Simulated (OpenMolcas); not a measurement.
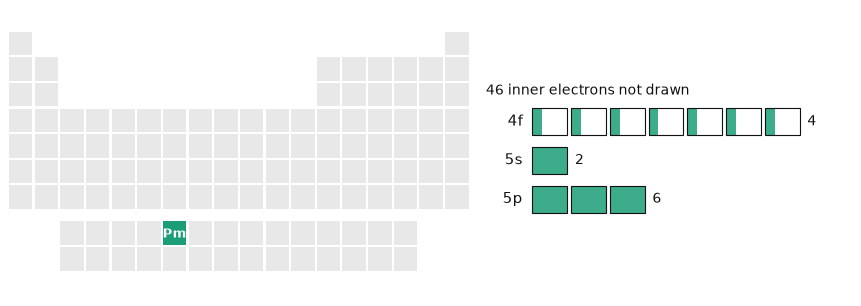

**Figure 1.** Left, the place of promethium in the periodic table; right, the outer shells of the leading configuration of the lowest level: a box for each of the 2l + 1 orbitals, shaded by the share of the shell that is filled, with the electron count at the right.

## Multiconfigurational calculation: Pm³⁺ (part 1 of 2)

- system: Pm³⁺, among 6 point charges of −0.5 e at 2.2 Å, tetragonal octahedron (D4h), axial distortion 1.14, whose field is part of the energies.
- method: state-averaged CASSCF, active space 4 electrons in the shell 4f, basis ANO-RCC-VDZP, DKH2 scalar Hamiltonian, spin-orbit coupling by RASSI with atomic mean-field integrals (OpenMolcas)

**Output (extracts)**
```
--- SEWARD ---
Basis set label: PM.ANO-RCC...7S6P4D2F1G.

      Electronic valence basis set:
      ------------------
      Associated Effective Charge  61.000000 au
      Associated Actual Charge     61.000000 au
      Nuclear Model: Point charge

      Shell  nPrim  nBasis  Cartesian Spherical Contaminant
         s      25       7        X
         p      22       6        X
         d      15       4                 X
         f      11       2                 X
         g       4       1                 X
                  Relativistic Douglas-Kroll-Hess integrals:
                    - DKH order of Hamiltonian: 2
                    - DKH order of Properties : 0
                  Atomic mean-field integrals
--- RASSCF ---
Wave function specifications:
      -----------------------------

      Number of closed shell electrons          54
      Number of electrons in active shells       4
      Max number of holes in RAS1 space          0
      Max nr of electrons in RAS3 space          0
      Number of inactive orbitals               27
      Number of active orbitals                  7
      Number of secondary orbitals              34
      Spin quantum number                      2.0
      State symmetry                             1
Orbital specifications:
      -----------------------

      Symmetry species                           1   2
                                                ag  au
      Frozen orbitals                            0   0
      Inactive orbitals                         15  12
      Active orbitals                            0   7
      RAS1 orbitals                              0   0
      RAS2 orbitals                              0   7
      RAS3 orbitals                              0   0
      Secondary orbitals                        21  13
      Deleted orbitals                           0   0
      Number of basis functions                 36  32
      Number of CSFs                            35
      Number of root(s) required                35
      Iter CI   SX   CI       RASSCF       Energy    max ROT     max BLB   max BLB  Level Ln srch  Step   QN
          iter iter root      energy       change     param      element    value   shift minimum  type update
 Nr of preliminary CI iterations:   1
      Total energies have been shifted. Add               -10000.00 au
        1   1    7    0   -12.76066316    0.00E+00  -1.07E-01*  10  23 2 -2.88E-01*  0.00   0.00    SX    NO
        2   1    7    0   -12.87062406   -1.10E-01*  6.69E-02   13  21 1 -1.32E-01*  0.42   0.00    SX    NO
        3   1    7    0   -12.89816531   -2.75E-02*  2.94E-02   12  20 1  6.00E-02*  0.22   0.00    SX    NO
        4   1    6    0   -12.90279193   -4.63E-03*  1.72E-02   10  18 1 -3.16E-02*  0.32   0.00    SX    NO
        5   1    6    0   -12.90431599   -1.52E-03*  5.61E-03   12  20 1  1.70E-02*  0.26   0.66    QN   YES
        6   1    5    0   -12.90487934   -5.63E-04*  1.83E-04   14  22 1  4.39E-04*  0.28   1.02    QN   YES
        7   1    5    0   -12.90487962   -2.85E-07*  9.96E-05   10  20 2  6.81E-05   0.28   0.98    QN   YES
        8   1    4    0   -12.90487964   -1.89E-08*  2.60E-05   10  18 1 -3.19E-05   0.28   0.82    QN   YES
        9   1    4    0   -12.90487965   -3.03E-09   3.63E-06   11  13 2 -5.91E-06   0.28   1.13    QN   YES
      Convergence after  9 iterations
       10   1    4    0   -12.90487965   -1.27E-10   3.63E-06   11  13 2 -1.65E-06   0.28   1.13    QN   YES
      Natural orbitals and occupation numbers for root  1
      sym 2:   0.492984   0.792706   0.598348   0.552803   0.517371   0.552803   0.492984
      Natural orbitals and occupation numbers for root  2
      sym 2:   0.984367   0.592882   0.978413   0.021592   0.421903   0.410617   0.590227
      Natural orbitals and occupation numbers for root  3
      sym 2:   0.978413   0.590227   0.984367   0.021591   0.421903   0.410617   0.592882
::    RASSCF root number  1 Total energy: -10012.97439015
::    RASSCF root number  2 Total energy: -10012.97437388
::    RASSCF root number  3 Total energy: -10012.97437388
::    RASSCF root number  4 Total energy: -10012.97431986
::    RASSCF root number  5 Total energy: -10012.97424820
::    RASSCF root number  6 Total energy: -10012.97424820
::    RASSCF root number  7 Total energy: -10012.97423854
::    RASSCF root number  8 Total energy: -10012.97423235
::    RASSCF root number  9 Total energy: -10012.97418043
::    RASSCF root number 10 Total energy: -10012.97361995
::    RASSCF root number 11 Total energy: -10012.97359964
::    RASSCF root number 12 Total energy: -10012.97359964
::    RASSCF root number 13 Total energy: -10012.97358045
::    RASSCF root number 14 Total energy: -10012.90539833
::    RASSCF root number 15 Total energy: -10012.90514132
::    RASSCF root number 16 Total energy: -10012.90514132
::    RASSCF root number 17 Total energy: -10012.90495650
::    RASSCF root number 18 Total energy: -10012.90495358
::    RASSCF root number 19 Total energy: -10012.90490049
::    RASSCF root number 20 Total energy: -10012.90433518
::    RASSCF root number 21 Total energy: -10012.90433518
::    RASSCF root number 22 Total energy: -10012.86599840
::    RASSCF root number 23 Total energy: -10012.86566066
::    RASSCF root number 24 Total energy: -10012.86566066
::    RASSCF root number 25 Total energy: -10012.86559775
::    RASSCF root number 26 Total energy: -10012.86548677
::    RASSCF root number 27 Total energy: -10012.86525139
::    RASSCF root number 28 Total energy: -10012.86476962
::    RASSCF root number 29 Total energy: -10012.86475672
::    RASSCF root number 30 Total energy: -10012.86475672
--- RASSCF ---
Wave function specifications:
      -----------------------------

      Number of closed shell electrons          54
      Number of electrons in active shells       4
      Max number of holes in RAS1 space          0
      Max nr of electrons in RAS3 space          0
      Number of inactive orbitals               27
      Number of active orbitals                  7
      Number of secondary orbitals              34
      Spin quantum number                      1.0
      State symmetry                             1
Orbital specifications:
      -----------------------

      Symmetry species                           1   2
                                                ag  au
      Frozen orbitals                            0   0
      Inactive orbitals                         15  12
      Active orbitals                            0   7
      RAS1 orbitals                              0   0
      RAS2 orbitals                              0   7
      RAS3 orbitals                              0   0
      Secondary orbitals                        21  13
      Deleted orbitals                           0   0
      Number of basis functions                 36  32
      Number of CSFs                           210
      Number of root(s) required               162
      Iter CI   SX   CI       RASSCF       Energy    max ROT     max BLB   max BLB  Level Ln srch  Step   QN
          iter iter root      energy       change     param      element    value   shift minimum  type update
 Nr of preliminary CI iterations:   1
        1   1    0    0-10012.81070459    0.00E+00   0.00E+00   14  27 2 -5.38E-03*  0.00   0.00    SX    NO
      Natural orbitals and occupation numbers for root  1
      sym 2:   0.600774   0.546931   0.600774   0.546931   0.569352   0.555680   0.579558
      Natural orbitals and occupation numbers for root  2
      sym 2:   0.532869   0.598718   0.538514   0.596999   0.559756   0.587603   0.585541
      Natural orbitals and occupation numbers for root  3
      sym 2:   0.596999   0.559756   0.598718   0.538514   0.587603   0.532869   0.585541
::    RASSCF root number  1 Total energy: -10012.89166034
::    RASSCF root number  2 Total energy: -10012.89165125
::    RASSCF root number  3 Total energy: -10012.89165125
::    RASSCF root number  4 Total energy: -10012.89163950
::    RASSCF root number  5 Total energy: -10012.89153956
::    RASSCF root number  6 Total energy: -10012.89151307
::    RASSCF root number  7 Total energy: -10012.89151307
::    RASSCF root number  8 Total energy: -10012.89146700
::    RASSCF root number  9 Total energy: -10012.89145330
::    RASSCF root number 10 Total energy: -10012.89142690
::    RASSCF root number 11 Total energy: -10012.89142690
::    RASSCF root number 12 Total energy: -10012.89141463
::    RASSCF root number 13 Total energy: -10012.89141463
::    RASSCF root number 14 Total energy: -10012.89139623
::    RASSCF root number 15 Total energy: -10012.89139512
::    RASSCF root number 16 Total energy: -10012.86905453
::    RASSCF root number 17 Total energy: -10012.86898322
::    RASSCF root number 18 Total energy: -10012.86886694
::    RASSCF root number 19 Total energy: -10012.86886694
::    RASSCF root number 20 Total energy: -10012.86876896
::    RASSCF root number 21 Total energy: -10012.86876896
::    RASSCF root number 22 Total energy: -10012.86867921
::    RASSCF root number 23 Total energy: -10012.86800463
::    RASSCF root number 24 Total energy: -10012.86786608
::    RASSCF root number 25 Total energy: -10012.86786608
::    RASSCF root number 26 Total energy: -10012.86776628
::    RASSCF root number 27 Total energy: -10012.86020132
::    RASSCF root number 28 Total energy: -10012.86019786
::    RASSCF root number 29 Total energy: -10012.86013364
::    RASSCF root number 30 Total energy: -10012.86013364
--- RASSCF ---
Wave function specifications:
      -----------------------------

      Number of closed shell electrons          54
      Number of electrons in active shells       4
      Max number of holes in RAS1 space          0
      Max nr of electrons in RAS3 space          0
      Number of inactive orbitals               27
      Number of active orbitals                  7
      Number of secondary orbitals              34
      Spin quantum number                      0.0
      State symmetry                             1
Orbital specifications:
      -----------------------

      Symmetry species                           1   2
                                                ag  au
      Frozen orbitals                            0   0
      Inactive orbitals                         15  12
      Active orbitals                            0   7
      RAS1 orbitals                              0   0
      RAS2 orbitals                              0   7
      RAS3 orbitals                              0   0
      Secondary orbitals                        21  13
      Deleted orbitals                           0   0
      Number of basis functions                 36  32
      Number of CSFs                           196
      Number of root(s) required               162
      Iter CI   SX   CI       RASSCF       Energy    max ROT     max BLB   max BLB  Level Ln srch  Step   QN
          iter iter root      energy       change     param      element    value   shift minimum  type update
 Nr of preliminary CI iterations:   1
        1   1    0    0-10012.74089840    0.00E+00   0.00E+00   13  30 2 -9.14E-03*  0.00   0.00    SX    NO
      Natural orbitals and occupation numbers for root  1
      sym 2:   0.419163   0.421096   0.419163   0.950284   0.676934   0.421096   0.692265
      Natural orbitals and occupation numbers for root  2
      sym 2:   0.177636   0.374098   0.864705   0.742897   0.689109   0.559777   0.591778
      Natural orbitals and occupation numbers for root  3
      sym 2:   0.742897   0.177636   0.374098   0.559777   0.864705   0.689109   0.591778
::    RASSCF root number  1 Total energy: -10012.84145233
::    RASSCF root number  2 Total energy: -10012.84143827
::    RASSCF root number  3 Total energy: -10012.84143827
::    RASSCF root number  4 Total energy: -10012.84141299
::    RASSCF root number  5 Total energy: -10012.84134125
::    RASSCF root number  6 Total energy: -10012.84127820
::    RASSCF root number  7 Total energy: -10012.84127820
::    RASSCF root number  8 Total energy: -10012.84116042
::    RASSCF root number  9 Total energy: -10012.84115507
::    RASSCF root number 10 Total energy: -10012.84101080
::    RASSCF root number 11 Total energy: -10012.84101080
::    RASSCF root number 12 Total energy: -10012.84083896
::    RASSCF root number 13 Total energy: -10012.84083683
::    RASSCF root number 14 Total energy: -10012.84061161
::    RASSCF root number 15 Total energy: -10012.84061161
::    RASSCF root number 16 Total energy: -10012.84027507
::    RASSCF root number 17 Total energy: -10012.84027505
::    RASSCF root number 18 Total energy: -10012.82627243
::    RASSCF root number 19 Total energy: -10012.82607977
::    RASSCF root number 20 Total energy: -10012.82589918
::    RASSCF root number 21 Total energy: -10012.82584917
::    RASSCF root number 22 Total energy: -10012.82584917
::    RASSCF root number 23 Total energy: -10012.81521335
::    RASSCF root number 24 Total energy: -10012.81521335
::    RASSCF root number 25 Total energy: -10012.81498943
::    RASSCF root number 26 Total energy: -10012.81476603
::    RASSCF root number 27 Total energy: -10012.81459930
::    RASSCF root number 28 Total energy: -10012.81398825
::    RASSCF root number 29 Total energy: -10012.81367186
::    RASSCF root number 30 Total energy: -10012.81367186
```

(Continued in part 2.) Outcome of the run: converged.

Time and hardware: the OpenMolcas run behind this needed 58 s of wall time on one thread of Arm Neoverse V2. Command: `OMP_NUM_THREADS=1 MOLCAS_MEM=2252 MOLCAS_PROJECT=a pymolcas a.inp > a.log`. The host was shared with other jobs, which can slow a run.
